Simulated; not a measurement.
**A failed many-body run on Si3N4 (I-43d)**

Aim: the G0W0 gap of Si3N4 (I-43d). The first input has a fault.

Program: an electronic-structure code. Level of theory: G0W0 on LDA, plane waves, PAW. Results are calculated unless marked as measured.

## Step 1: Starting point

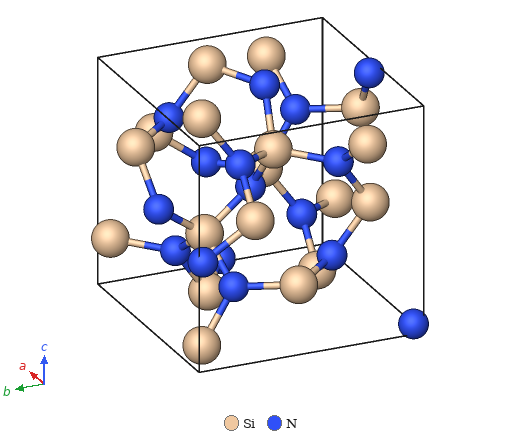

The cell as given, from a free direction (silicon light orange, nitrogen blue). This picture shows the conventional cell, with its axes. Bonds to atoms that aren't drawn are left out. Some periodic images of atoms are drawn too.

As a file:

```cif
data_structure
_symmetry_space_group_name_H-M 'I-43d'
_symmetry_Int_Tables_number 220
_cell_length_a 6.4747
_cell_length_b 6.4747
_cell_length_c 6.4747
_cell_angle_alpha 90.000
_cell_angle_beta 90.000
_cell_angle_gamma 90.000
_cell_volume 271.43
loop_
_atom_site_label
_atom_site_type_symbol
_atom_site_symmetry_multiplicity
_atom_site_Wyckoff_symbol
_atom_site_fract_x
_atom_site_fract_y
_atom_site_fract_z
_atom_site_occupancy
Si1 Si 12 b 0.37500 0.50000 0.75000 1
N1 N 16 c 0.28140 0.28140 0.28140 1
```

The cell and positions come from the Crystallography Open Database and are kept as given unless a step says otherwise. This is not the form that Si3N4 usually takes at ambient conditions. The default PAW set here is soft_2. Its files were made with PBE.

## Step 2: First try

Input file input.yaml:

```yaml
crystal:
  lattice:
    - [-3.23735, 3.23735, 3.23735]
    - [3.23735, -3.23735, 3.23735]
    - [3.23735, 3.23735, -3.23735]
  atoms:
    - { symbol: Si, position: [0.25, 0.125, 0.875] }
    - { symbol: Si, position: [0.875, 0.25, 0.125] }
    - { symbol: Si, position: [0.75, 0.375, 0.625] }
    - { symbol: Si, position: [0.625, 0.75, 0.375] }
    - { symbol: Si, position: [0.125, 0.875, 0.25] }
    - { symbol: Si, position: [0.375, 0.625, 0.75] }
    - { symbol: "N", position: [0.5628, 0.5628, 0.5628] }
    - { symbol: "N", position: [0.4372, 0.5, 0.0] }
    - { symbol: "N", position: [0.5, 0.0, 0.9372] }
    - { symbol: "N", position: [0.0, 0.4372, 0.5] }
    - { symbol: "N", position: [0.9372, 0.5, 0.0] }
    - { symbol: "N", position: [0.0628, 0.0628, 0.0628] }
    - { symbol: "N", position: [0.0, 0.9372, 0.5] }
    - { symbol: "N", position: [0.5, 0.0, 0.4372] }
kpoints:
  mp_grid: { grid: [2, 2, 2] }
hamiltonian:
  xc: lda
scf:
  occupations: { method: fermi_dirac, width: 1.0 }
gw:
  n_empty_bands: 143
  ecut_chi: 60
  qp_bands: [v4, c4]
  qp_kpoints: band_edges
  screening: { model: contour_deformation }
```

Started as:

```
dft run input.yaml --threads 3 --pin off --max-ram 92160MiB --backend cuda --events-out ev --progress --plain --runs-dir out --devices 1 --max-vram 13GiB
```

Numbers of over 12 decimals in the logs are rounded to 6 here.

The log of the run:

```text
band count auto-derived: 63 (N_el = 64.0; filled up to band 32; 46 by the electrons, moments and atoms)
GPUs: using 1 of 1 available (devices: 1).
Engine: dft, x86_64-unknown-linux-gnu
Pseudopotentials: kind: paw
Pseudopotential: Si, paw, valence charge 4, recommended cutoff 420 eV (normal), Si.paw
Pseudopotential: N, paw, valence charge 5, recommended cutoff 420 eV (normal), N.paw
Functional definition: SPW92
  exchange = slater_x
  correlation = pw_c
device memory: the entry about to start is reckoned to put 3.1 GiB on a device that reports 49.2 GiB free (of which the cap on the GPU budget leaves the run 13.0 GiB)
GPU FFT provider: cuFFT
GPU libraries: cuBLAS 13.8.2, cuFFT 12.4.0, cuSOLVER 12.3.4
Crystal: 14 atoms, lattice volume = 135.715 Å³
Basis set: ecut = 420 eV, 2659 PW (Γ)
Bands: 63, of which v1, the nominal top of the filled ones, is band 32 counted from 1 (31 counted from 0)
Symmetry: 24 space group operations
Space group: I-43d (ITA 220), of the structure as read, at distance tolerance 5.1e-5 Å
k-points: 3 of 8
Non-local potential: Si, projectors of the file, l = 0: 2, l = 1: 2, l = 2: 2
Non-local potential: N, projectors of the file, l = 0: 2, l = 1: 2, l = 2: 1
PAW form: soft (Blöchl's): semilocal exchange-correlation on the pseudo side does not see the compensation charge
PAW frozen core: Si, regenerated for the run's functional, and the local potential with it (the file was generated under x = pbe(κ = 0.804, μ = 0.219515), c = pbe(β = 0.066725))
PAW frozen core: N, regenerated for the run's functional, and the local potential with it (the file was generated under x = pbe(κ = 0.804, μ = 0.219515), c = pbe(β = 0.066725))
PAW one-centre angular grid: Si, 110 points (default); XC on 64 Gauss nodes
PAW one-centre angular grid: N, 110 points (default); XC on 64 Gauss nodes
Initial density: superposition of atomic densities (neutral atoms: chi_scale 0, normalization atom), corrected by the library's trained network
Initial wavefunctions: pseudopotential atomic-orbital guess
GPU buffer pool allocated for 64000 grid points (all kernels)
GPU transforms: local potential and band sums: pruned to the plane-wave sphere, on 40×40×40
Functional: x = slater, c = lda
SCF iter   1: F=—  HF=-6660.792256 eV  |F-HF|=—  |Δ(HF+E_count)|=         —  Δρ=1.91e-2  dr2=4.90e-1  ethr=1.77e-3  ⟨swp⟩=6.3  Hψ=877  notcnv=0
preconditioner: auto → Resta (q_TF=auto, 2.407 Å⁻¹)  ε∞=3.4  [insulator: Δε(μ)=4.331 eV  Ē_g=16.604 eV  σ=1.000 eV  W_gap=0.79  n_scr=42 (ndim 8)  ℏωp=25.5 eV  f_vac=0.000  D(μ)=1.23/eV (n_scr^D=0)  ε∞_Penn≈3.4]
SCF iter   2: F=—  HF=-6660.678008 eV  |F-HF|=—  |Δ(HF+E_count)|=   1.14e-1  Δρ=8.26e-3  dr2=9.16e-2  ethr=7.65e-4  ⟨swp⟩=1.0  Hψ=219  notcnv=0
SCF iter   3: F=—  HF=-6660.650289 eV  |F-HF|=—  |Δ(HF+E_count)|=   2.77e-2  Δρ=1.19e-3  dr2=1.69e-3  ethr=1.43e-4  ⟨swp⟩=2.3  Hψ=271  notcnv=0
SCF iter   4: F=—  HF=-6660.649879 eV  |F-HF|=—  |Δ(HF+E_count)|=   4.10e-4  Δρ=1.64e-4  dr2=2.74e-5  ethr=2.64e-6  ⟨swp⟩=2.0  Hψ=321  notcnv=0
SCF iter   5: F=—  HF=-6660.649877 eV  |F-HF|=—  |Δ(HF+E_count)|=   2.02e-6  Δρ=2.43e-5  dr2=7.49e-7  ethr=4.28e-8  ⟨swp⟩=2.7  Hψ=304  notcnv=0
SCF iter   6: F=-6660.649877 eV  HF=-6660.649877 eV  |F-HF|=5.98e-10  |Δ(HF+E_count)|=   9.88e-8  Δρ=1.89e-6  dr2=2.60e-9  ethr=1.56e-10  ⟨swp⟩=6.0  Hψ=530  notcnv=0
SCF 1 converged in 6 iterations: F = -6660.649877 eV  dr2 = 2.60e-9
[...]
device memory: the entry about to start is reckoned to put 4.0 GiB on a device that reports 52.4 GiB free (of which the cap on the GPU budget leaves the run 13.0 GiB)
NSCF: frozen V_eff on 3 k-points
[...]
device memory: the entry about to start is reckoned to put 3.9 GiB on a device that reports 52.4 GiB free (of which the cap on the GPU budget leaves the run 13.0 GiB)
NSCF: frozen V_eff on 3 k-points
SCF converged after 6 iterations
Free energy (F): -6660.649877 eV
Harris-Foulkes:  -6660.649877 eV  (|F-HF|=5.98e-10)
Internal energy: -6655.636787 eV  (E = F + TS)
E sigma→0 (E₀):  -6658.143332 eV
Entropy (-TS):   -5.013090 eV (-358.078 meV/atom)
Fermi energy:    11.195461 eV
--- Per-component energies (eV) ---
  E_band       = 123.393652
  E_kinetic    = 1344.725899
  E_local      = -1756.594039  (includes V_loc(G=0)·N_el)
  E_nonlocal   = 527.328428
  E_hartree    = 549.463316
  E_xc         = -816.699160
  E_vxc        = -907.192806  (∫ρ·V_xc dr)
  E_paw        = -3866.705787  (= ΣΔE_a)
  E_vpaw       = -183.802166  (= ΣTr[D̂ρ^β])
  E_aug_tail   = 0.000793  (compensation charges beyond the density's cutoff)
  E_ewald      = -2638.302572
  E_core_change = 1.146337  (= ΣΔE_core)
  E_smearing   = -5.013090  (= −TS)
  E_closure    = 0.000000  (closes the sum)
  Σ components = -6660.649877   (vs F -6660.649877, Δ=0.00e0)
--- Band table (eV) ---
  k-point 0: bands = [... 28 lower, 8.7928, 8.7928, 8.7928, 8.8853, 13.5126, 13.5126, 13.6000, 13.6000, ... 27 higher]
  k-point 1: bands = [... 28 lower, 7.6669, 7.6669, 8.9364, 8.9364, 13.8519, 13.8519, 14.8772, 14.8772, ... 27 higher]
  k-point 2: bands = [... 28 lower, 7.0365, 7.0365, 7.7368, 7.7368, 14.2940, 14.2940, 14.2940, 14.2940, ... 27 higher]
```

Run time: 6.5 s. Hardware: 1 × NVIDIA H100 80GB HBM3 (shared by 6 runs) with 3 threads of AMD EPYC 7R13 (Zen 3), shared host; peak memory 0.94 GiB.

Q: What is the fault?

The self-consistent loop converged; the step after it was not made.

The fault: smeared occupations of electronvolts. A wide smearing fills conduction states and empties valence ones, so the start is no longer the insulator.

## Step 3: A better input

Now the one-shot GW correction: screening in the RPA, then the self-energy of the levels asked for.

input.yaml, as its differences from that of step 2:

```diff
@@ -25,6 +25,6 @@
 scf:
-  occupations: { method: fermi_dirac, width: 1.0 }
+  occupations: { method: fixed }
 gw:
-  n_empty_bands: 143
-  ecut_chi: 60
+  n_empty_bands: 289
+  ecut_chi: 96
   qp_bands: [v4, c4]
```

The log of the run:

```text
GPUs: using 1 of 1 available (devices: 1).
[...]
GPU FFT provider: cuFFT
GPU libraries: cuBLAS 13.8.2, cuFFT 12.4.0, cuSOLVER 12.3.4
Crystal: 14 atoms, lattice volume = 135.715 Å³
Basis set: ecut = 420 eV, 2659 PW (Γ)
Bands: 46, of which v1, the nominal top of the filled ones, is band 32 counted from 1 (31 counted from 0)
[... 1 set-up line as in the run before ...]
[...]
k-points: 3 of 8
[...]
GPU buffer pool allocated for 64000 grid points (all kernels)
[...]
SCF iter   1: F=—  HF=-6659.430919 eV  |F-HF|=—  |Δ(HF+E_count)|=         —  Δρ=1.03e-2  dr2=1.44e-1  ethr=1.77e-3  ⟨swp⟩=5.0  Hψ=570  notcnv=0  defer=28
[...]
SCF iter   6: F=-6659.386125 eV  HF=-6659.386125 eV  |F-HF|=1.43e-9  |Δ(HF+E_count)|=   3.76e-9  Δρ=3.26e-6  dr2=1.26e-8  ethr=1.56e-10  ⟨swp⟩=11.0  Hψ=579  notcnv=0
SCF 1 converged in 6 iterations: F = -6659.386125 eV  dr2 = 1.26e-8
[...]
0    29      8.9026   -21.7386     3.5133   -17.7847  0.7870     8.4605     8.4621  root
     0    30      8.9026   -21.7386     3.5133   -17.7847  0.7870     8.4605     8.4621  root
     0    31      8.9026   -21.7386     3.5133   -17.7847  0.7870     8.4605     8.4621  root
     0    32      9.0035   -21.8525     3.6245   -17.7631  0.7864     8.5367     8.5385  root
     0    33     13.5134    -6.8379    -4.4455   -12.3712  0.8285    14.6098    14.6013  root
     0    34     13.5134    -6.8379    -4.4455   -12.3712  0.8285    14.6098    14.6013  root
     0    35     13.6174    -8.7281    -4.4713   -14.3833  0.8202    14.8116    14.8013  root
     0    36     13.6174    -8.7281    -4.4713   -14.3833  0.8202    14.8116    14.8013  root
[...]
2    33     14.2977    -6.7803    -4.6710   -12.5575  0.8244    15.4136    15.4040  root
     2    34     14.2977    -6.7803    -4.6710   -12.5575  0.8244    15.4136    15.4040  root
     2    35     14.2977    -6.7803    -4.6710   -12.5575  0.8244    15.4136    15.4040  root
     2    36     14.2977    -6.7803    -4.6710   -12.5575  0.8244    15.4136    15.4040  root
[key lines of the parts left out:]
SCF converged after 6 iterations
Free energy (F): -6659.386125 eV
Fermi energy:    9.051965 eV
```

Wall time 9.3 s (1 × NVIDIA H100 80GB HBM3 (shared by 6 runs) with 3 threads); peak memory 1.1 GiB.

Numbers from this step:

| Property | Result |
| --- | --- |
| bands summed | 321 |
| RPA ε∞ on this mesh (eigenvalues) | 4.736, 4.736, 4.736 |
| plane waves in the screening matrix | 321 |
| q-points in the mesh | 8 |
| G0W0 gap on the mesh | 5.980 eV |
| k of the valence top | 0, 0, -0.5 |
| k of the conduction bottom | 0, 0, 0 |
| starting gap on the mesh | 4.461 eV |
| Z at the valence top | 0.7869 |
| Z at the conduction bottom | 0.8285 |
| least direct G0W0 gap on the computed points | 6.063 eV |

The gap on the mesh goes from 4.46 eV to 5.98 eV, a correction of +1.52 eV. Between the two edge states, bare exchange in place of the xc potential would open the gap by 9.52 eV, and correlation takes back 8.00 eV.

## Step 4: Outcome

```json
{"first try": "the many-body step was refused after 6.5 s", "better run": "G0W0 gap on the mesh 5.98 eV (2×2×2 mesh, 289 empty bands, screening to 96 eV)"}
```

In words: The second run differs in: empty bands, screening cutoff (eV) and smearing (eV). Bands and cutoff are finite, so the gap is not at the basis limit. The miss can reach some tenths of an eV and take either sign; the mesh is an error of its own. The 2×2×2 mesh is coarse for this cell (its supercell is 11 Å along the shortest edge). The RPA ε∞ on it, from the LDA start, is 4.74; such meshes misread the long-range screening, most where the gap is narrow.

[Paths, hosts, dates, memory and timing lines, banners, echoed tables and standing remarks are left out of the program output.]

[Logs are printed without paths, hosts, clocks, repeated set-up lines and the standing remarks that a program may print on its own settings, such as how far it seeks lower states.]

[Runs of the session that timed out or met a known fault of the program may be left out.]

[Cells called generated may have been cut or substituted from an entry of the Crystallography Open Database or the Materials Project.]

[Hosts, paths, dates, database ids (printed as entryN), source tags and the programs' standing remarks are cut or masked in the printed files.]
